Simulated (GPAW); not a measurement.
# A GW run on SrTiO3 (Tausonite) in GPAW, with inputs changed

A base run on SrTiO3 (Tausonite), then changed inputs.

Method: PBE and many-body steps on it, plane waves, in GPAW 26.7.0.

**1. Set-up**

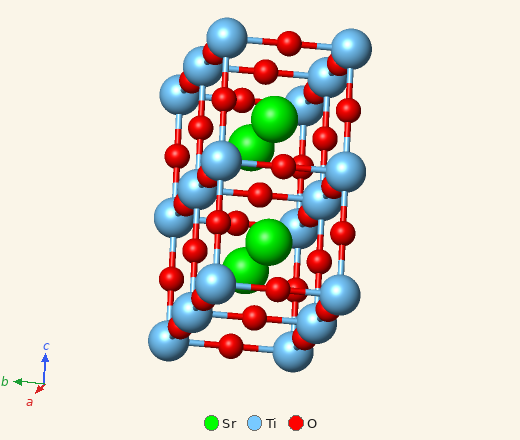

The cell as given, from a free direction (strontium green, titanium blue, oxygen red). 2×1×2 cells are drawn. Some periodic images of atoms are drawn too.

Coordinates:

```cif
data_structure
_symmetry_space_group_name_H-M 'P 1'
_symmetry_Int_Tables_number 1
_cell_length_a 3.9053
_cell_length_b 3.9053
_cell_length_c 3.9053
_cell_angle_alpha 90.000
_cell_angle_beta 90.000
_cell_angle_gamma 90.000
_cell_volume 59.56
loop_
_atom_site_label
_atom_site_type_symbol
_atom_site_fract_x
_atom_site_fract_y
_atom_site_fract_z
_atom_site_occupancy
Sr1 Sr 0.50000 0.50000 0.50000 1
Ti2 Ti 0.00000 0.00000 0.00000 1
O3 O 0.50000 0.00000 0.00000 1
O4 O 0.00000 0.50000 0.00000 1
O5 O 0.00000 0.00000 0.50000 1
```

The cell and positions come from the Crystallography Open Database and are kept as given unless a step says otherwise.

**2. Base**

This step: GPAW 26.7.0; G0W0 on PBE, plane waves, PAW.

G0W0 replaces the xc potential by the self-energy, built once from these orbitals. Only a window of levels is corrected, while the sums run over the empty bands that the input names.

run.py

```python
import json
import numpy as np
from gpaw.mpi import world
from gpaw.response.g0w0 import G0W0

gw = G0W0('full.gpw',
    filename='gw',
    kpts=[0, 9],
    bands=(18, 22),
    ecut=175,
    nbands=313,
    integrate_gamma='WS',
    ppa=True)
gw.calculate()
res = {mode: {k: v for k, v in r.items() if k != 'sigma_eskwn'}
       for mode, r in gw.all_results.items()}

if world.rank == 0:
    with open('result.json', 'w') as f:
        json.dump(res, f, default=lambda x: x.tolist())
```

On the command line:

```sh
> mpirun -n 4 gpaw python run.py
```

Numbers of over 12 decimals in the logs are rounded to 6 here.

Output:

```text
Using integrator: PointIntegrator
FrequencyGridDescriptor(from 0.000+0.000j to 0.000+27.211j eV, 2 points)
Nonperiodic BCs:  [False False False]
Using integrator: PointIntegrator
FrequencyGridDescriptor(from 0.000+0.000j to 0.000+27.211j eV, 2 points)
Nonperiodic BCs:  [False False False]
  ___  _ _ _
 |   || | | |
 | | || | | |
 |__ ||_____|
 |___|

BZ k-points: Symmetries present (total): 48

  [... matrices ...]
64 k-points: 4 x 4 x 4 Monkhorst-Pack grid + [1/8,1/8,1/8]
10 k-points in the irreducible part of the Brillouin zone
       k-points in crystal coordinates                weights
   0:     0.00000000    0.00000000    0.00000000          1/64
   1:     0.25000000    0.00000000    0.00000000          6/64
   2:     0.25000000    0.25000000    0.00000000         12/64
   3:     0.25000000    0.25000000    0.25000000          8/64
   4:     0.50000000    0.00000000    0.00000000          3/64
   5:     0.50000000    0.25000000    0.00000000         12/64
   6:     0.50000000    0.25000000    0.25000000         12/64
   7:     0.50000000    0.50000000    0.00000000          3/64
   8:     0.50000000    0.50000000    0.25000000          6/64
   9:     0.50000000    0.50000000    0.50000000          1/64

Distributing spins, k-points and bands (1 x 2 x 4) over 4 processes
Number of blocks: 1

Quasi particle states:
k-points (IBZ indices): [0, 9]
Band range: (18, 22)
  [... matrices ...]
Computational parameters:
Plane wave cut-off: 175 eV
Number of bands: 313
Coulomb cutoff: None
Broadening: 0.1 eV

fxc modes: GW
Kernel: RPA
Using Godby-Needs plasmon-pole approximation:
  Fitting energy: i*E0, E0 = 1.000 Hartree
Summing all q:

Calculating screened Coulomb potential
No Coulomb truncation
FrequencyGridDescriptor(from 0.000+0.000j to 0.000+27.211j eV, 2 points)
Removing empty qpoint cache files...

Calculating chi0 body with:
    Ground state adapter containing:
    Number of spins: 1
    Number of kpoints: 64
    Number of irreducible kpoints: 10
    Number of completely occupied states: 20
    Number of partially occupied states: 20
    Occupied states memory: 4.21875 M / cpu

    Linear response parametrization:
    q_c: [0.0, 0.0, 0.0]
    Number of frequency points: 2
    Planewave cutoff: 175.0
    Number of bands: 313
    Number of planewaves: 305
    Broadening (eta): 1e-06
    comm.size: 4
    kncomm.size: 4
    blockcomm.size: 1

    Memory estimate of potentially large arrays:
        chi0_wGG: 2.838898 M / cpu
Integrating chi0 body.

Symmetries of q_c:
    Direct symmetries (Uq -> q): 48
    Indirect symmetries (TUq -> q): 0
In total 48 allowed symmetries.

  [... matrices ...]
10 groups of equivalent kpoints. 84.375% reduction.

Integral kind: response function
Integrating chi0 head and wings.

Symmetries of q_c:
    Direct symmetries (Uq -> q): 48
    Indirect symmetries (TUq -> q): 0
In total 48 allowed symmetries.

  [... matrices ...]
10 groups of equivalent kpoints. 84.375% reduction.

Integral kind: response function wings

Calculating chi0 body with:
    Ground state adapter containing:
    Number of spins: 1
    Number of kpoints: 64
    Number of irreducible kpoints: 10
    Number of completely occupied states: 20
    Number of partially occupied states: 20
    Occupied states memory: 4.21875 M / cpu

    Linear response parametrization:
[... the further q-points ...]

Results:
f:      Occupation numbers
eps:     KS-eigenvalues [eV]
vxc:     KS vxc [eV]
exx:     Exact exchange [eV]
sigma:   Self-energies [eV]
dsigma:  Self-energy derivatives
Z:       Renormalization factors
qp:      QP-energies [eV]

k-point 0 (0): (0.000, 0.000, 0.000)                GW
band       f     eps     vxc     exx   sigma  dsigma       Z      qp
                                                                   GW
  18   1.000   6.196 -21.536 -26.320   4.258  -0.310   0.763   5.795
  19   1.000   6.196 -21.536 -26.319   4.258  -0.310   0.763   5.795
  20   0.000   8.446 -20.286 -12.644  -5.654  -0.296   0.772   9.981
  21   0.000   8.446 -20.286 -12.644  -5.654  -0.296   0.772   9.981

k-point 1 (9): (0.500, 0.500, 0.500)                GW
band       f     eps     vxc     exx   sigma  dsigma       Z      qp
                                                                   GW
  18   1.000   6.545 -21.039 -26.052   4.469  -0.319   0.758   6.134
  19   1.000   6.545 -21.039 -26.052   4.469  -0.319   0.758   6.133
  20   0.000  11.051 -23.837 -14.502  -6.900  -0.407   0.711  12.782
  21   0.000  11.051 -23.837 -14.502  -6.900  -0.407   0.711  12.782
```

Run time: 3.7 min. Hardware: 4 MPI ranks of Intel Xeon Platinum 8559C (Emerald Rapids), shared host; peak memory 1.8 GiB.

Numbers from this step:

| Property | Result |
| --- | --- |
| G0W0 gap on the points computed | 3.847 eV |
| least direct G0W0 gap on the computed points | 4.185 eV |
| Z at the valence top | 0.7580 |
| Z at the conduction bottom | 0.7719 |
| starting gap on the mesh | 1.901 eV |
| k of the valence top | 0.5, 0.5, 0.5 |
| k of the conduction bottom | 0, 0, 0 |

The gap on the mesh goes from 1.90 eV to 3.85 eV, a correction of +1.95 eV.

**3. Treatment of q = 0**

Edit run.py of step 2 so:

```diff
@@ -11,3 +11,3 @@
     nbands=313,
-    integrate_gamma='WS',
+    integrate_gamma='sphere',
     ppa=True)
```

On the command line:

```sh
> mpirun -n 4 gpaw python run.py
```

Output:

```text
Using integrator: PointIntegrator
FrequencyGridDescriptor(from 0.000+0.000j to 0.000+27.211j eV, 2 points)
Nonperiodic BCs:  [False False False]
Using integrator: PointIntegrator
FrequencyGridDescriptor(from 0.000+0.000j to 0.000+27.211j eV, 2 points)
Nonperiodic BCs:  [False False False]
  ___  _ _ _
 |   || | | |
 | | || | | |
 |__ ||_____|
 |___|

BZ k-points: Symmetries present (total): 48

  [... matrices ...]
64 k-points: 4 x 4 x 4 Monkhorst-Pack grid + [1/8,1/8,1/8]
10 k-points in the irreducible part of the Brillouin zone
       k-points in crystal coordinates                weights
   0:     0.00000000    0.00000000    0.00000000          1/64
   1:     0.25000000    0.00000000    0.00000000          6/64
   2:     0.25000000    0.25000000    0.00000000         12/64
[...]
8:     0.50000000    0.50000000    0.25000000          6/64
   9:     0.50000000    0.50000000    0.50000000          1/64

Distributing spins, k-points and bands (1 x 2 x 4) over 4 processes
Number of blocks: 1

Quasi particle states:
k-points (IBZ indices): [0, 9]
Band range: (18, 22)
  [... matrices ...]
Computational parameters:
Plane wave cut-off: 175 eV
Number of bands: 313
Coulomb cutoff: None
Broadening: 0.1 eV

fxc modes: GW
Kernel: RPA
Using Godby-Needs plasmon-pole approximation:
  Fitting energy: i*E0, E0 = 1.000 Hartree
Summing all q:

Calculating screened Coulomb potential
No Coulomb truncation
FrequencyGridDescriptor(from 0.000+0.000j to 0.000+27.211j eV, 2 points)
Removing empty qpoint cache files...

Calculating chi0 body with:
    Ground state adapter containing:
    Number of spins: 1
    Number of kpoints: 64
    Number of irreducible kpoints: 10
    Number of completely occupied states: 20
    Number of partially occupied states: 20
[...]
Number of frequency points: 2
    Planewave cutoff: 175.0
    Number of bands: 313
    Number of planewaves: 305
    Broadening (eta): 1e-06
    comm.size: 4
    kncomm.size: 4
    blockcomm.size: 1

    Memory estimate of potentially large arrays:
        chi0_wGG: 2.838898 M / cpu
Integrating chi0 body.

Symmetries of q_c:
    Direct symmetries (Uq -> q): 48
    Indirect symmetries (TUq -> q): 0
In total 48 allowed symmetries.

  [... matrices ...]
10 groups of equivalent kpoints. 84.375% reduction.

Integral kind: response function
Integrating chi0 head and wings.

Symmetries of q_c:
    Direct symmetries (Uq -> q): 48
    Indirect symmetries (TUq -> q): 0
In total 48 allowed symmetries.

  [... matrices ...]
10 groups of equivalent kpoints. 84.375% reduction.

Integral kind: response function wings

Calculating chi0 body with:
    Ground state adapter containing:
    Number of spins: 1
    Number of kpoints: 64
    Number of irreducible kpoints: 10
    Number of completely occupied states: 20
    Number of partially occupied states: 20
    Occupied states memory: 4.21875 M / cpu

    Linear response parametrization:
[... the further q-points ...]

Results:
f:      Occupation numbers
eps:     KS-eigenvalues [eV]
vxc:     KS vxc [eV]
exx:     Exact exchange [eV]
sigma:   Self-energies [eV]
dsigma:  Self-energy derivatives
Z:       Renormalization factors
qp:      QP-energies [eV]

k-point 0 (0): (0.000, 0.000, 0.000)                GW
band       f     eps     vxc     exx   sigma  dsigma       Z      qp
                                                                   GW
  18   1.000   6.196 -21.536 -26.320   4.169  -0.305   0.766   5.725
  19   1.000   6.196 -21.536 -26.319   4.169  -0.305   0.766   5.725
  20   0.000   8.446 -20.286 -12.644  -5.566  -0.291   0.775  10.055
[...]
k-point 1 (9): (0.500, 0.500, 0.500)                GW
band       f     eps     vxc     exx   sigma  dsigma       Z      qp
                                                                   GW
[...]
20   0.000  11.051 -23.837 -14.502  -6.769  -0.401   0.714  12.882
  21   0.000  11.051 -23.837 -14.502  -6.769  -0.401   0.714  12.882
```

Elapsed: 3.3 min, on 4 MPI ranks; peak memory 1.7 GiB.

Numbers from this step:

```
G0W0 gap on the points computed              : 4.008 eV
least direct G0W0 gap on the computed points : 4.330 eV
Z at the valence top                         : 0.7609
Z at the conduction bottom                   : 0.7748
starting gap on the mesh                     : 1.901 eV
k of the valence top                         : 0.5, 0.5, 0.5
k of the conduction bottom                   : 0, 0, 0
```

Against G0W0 in GPAW (4×4×4 mesh, 313 bands, screening to 175 eV, Godby-Needs plasmon pole), the gap moves by +0.161 eV.

**4. Fewer bands**

Edit run.py of step 3 so:

```diff
@@ -10,4 +10,4 @@
     ecut=175,
-    nbands=313,
-    integrate_gamma='sphere',
+    nbands=40,
+    integrate_gamma='WS',
     ppa=True)
```

On the command line:

```sh
> mpirun -n 4 gpaw python run.py
```

Output:

```text
Using integrator: PointIntegrator
FrequencyGridDescriptor(from 0.000+0.000j to 0.000+27.211j eV, 2 points)
Nonperiodic BCs:  [False False False]
Using integrator: PointIntegrator
FrequencyGridDescriptor(from 0.000+0.000j to 0.000+27.211j eV, 2 points)
Nonperiodic BCs:  [False False False]
  ___  _ _ _
 |   || | | |
 | | || | | |
 |__ ||_____|
 |___|

BZ k-points: Symmetries present (total): 48

  [... matrices ...]
64 k-points: 4 x 4 x 4 Monkhorst-Pack grid + [1/8,1/8,1/8]
10 k-points in the irreducible part of the Brillouin zone
       k-points in crystal coordinates                weights
   0:     0.00000000    0.00000000    0.00000000          1/64
   1:     0.25000000    0.00000000    0.00000000          6/64
   2:     0.25000000    0.25000000    0.00000000         12/64
[...]
8:     0.50000000    0.50000000    0.25000000          6/64
   9:     0.50000000    0.50000000    0.50000000          1/64

Distributing spins, k-points and bands (1 x 2 x 4) over 4 processes
Number of blocks: 1

Quasi particle states:
k-points (IBZ indices): [0, 9]
Band range: (18, 22)
  [... matrices ...]
Computational parameters:
Plane wave cut-off: 175 eV
Number of bands: 40
Coulomb cutoff: None
Broadening: 0.1 eV

fxc modes: GW
Kernel: RPA
Using Godby-Needs plasmon-pole approximation:
  Fitting energy: i*E0, E0 = 1.000 Hartree
Summing all q:

Calculating screened Coulomb potential
No Coulomb truncation
FrequencyGridDescriptor(from 0.000+0.000j to 0.000+27.211j eV, 2 points)
Removing empty qpoint cache files...

Calculating chi0 body with:
    Ground state adapter containing:
    Number of spins: 1
    Number of kpoints: 64
    Number of irreducible kpoints: 10
    Number of completely occupied states: 20
    Number of partially occupied states: 20
[...]
Number of frequency points: 2
    Planewave cutoff: 175.0
    Number of bands: 40
    Number of planewaves: 305
    Broadening (eta): 1e-06
    comm.size: 4
    kncomm.size: 4
    blockcomm.size: 1

    Memory estimate of potentially large arrays:
        chi0_wGG: 2.838898 M / cpu
Integrating chi0 body.

Symmetries of q_c:
    Direct symmetries (Uq -> q): 48
    Indirect symmetries (TUq -> q): 0
In total 48 allowed symmetries.

  [... matrices ...]
10 groups of equivalent kpoints. 84.375% reduction.

Integral kind: response function
Integrating chi0 head and wings.

Symmetries of q_c:
    Direct symmetries (Uq -> q): 48
    Indirect symmetries (TUq -> q): 0
In total 48 allowed symmetries.

  [... matrices ...]
10 groups of equivalent kpoints. 84.375% reduction.

Integral kind: response function wings

Calculating chi0 body with:
    Ground state adapter containing:
    Number of spins: 1
    Number of kpoints: 64
    Number of irreducible kpoints: 10
    Number of completely occupied states: 20
    Number of partially occupied states: 20
    Occupied states memory: 4.21875 M / cpu

    Linear response parametrization:
[... the further q-points ...]

Results:
f:      Occupation numbers
eps:     KS-eigenvalues [eV]
vxc:     KS vxc [eV]
exx:     Exact exchange [eV]
sigma:   Self-energies [eV]
dsigma:  Self-energy derivatives
Z:       Renormalization factors
qp:      QP-energies [eV]

k-point 0 (0): (0.000, 0.000, 0.000)                GW
band       f     eps     vxc     exx   sigma  dsigma       Z      qp
                                                                   GW
  18   1.000   6.196 -21.536 -26.320   5.421  -0.327   0.754   6.677
  19   1.000   6.196 -21.536 -26.319   5.421  -0.327   0.754   6.677
  20   0.000   8.446 -20.286 -12.644  -4.629  -0.303   0.767  10.759
[...]
k-point 1 (9): (0.500, 0.500, 0.500)                GW
band       f     eps     vxc     exx   sigma  dsigma       Z      qp
                                                                   GW
[...]
20   0.000  11.051 -23.837 -14.502  -5.782  -0.406   0.711  13.578
  21   0.000  11.051 -23.837 -14.502  -5.787  -0.406   0.711  13.575
```

The job ended after 31 s (4 MPI ranks; peak memory 1.7 GiB).

Numbers from this step:

```
G0W0 gap on the points computed              : 3.706 eV
least direct G0W0 gap on the computed points : 4.082 eV
Z at the valence top                         : 0.7479
Z at the conduction bottom                   : 0.7674
starting gap on the mesh                     : 1.901 eV
k of the valence top                         : 0.5, 0.5, 0.5
k of the conduction bottom                   : 0, 0, 0
```

[end of part 1 of 2]

[Paths, hosts, dates, memory and timing lines, banners, echoed tables and standing remarks are left out of the program output.]

[Logs are printed without paths, hosts, clocks, repeated set-up lines and the standing remarks that a program may print on its own settings, such as how far it seeks lower states.]

[Runs of the session that timed out or met a known fault of the program may be left out.]

[Hosts, paths, dates, database ids (printed as entryN), source tags and the programs' standing remarks are cut or masked in the printed files.]
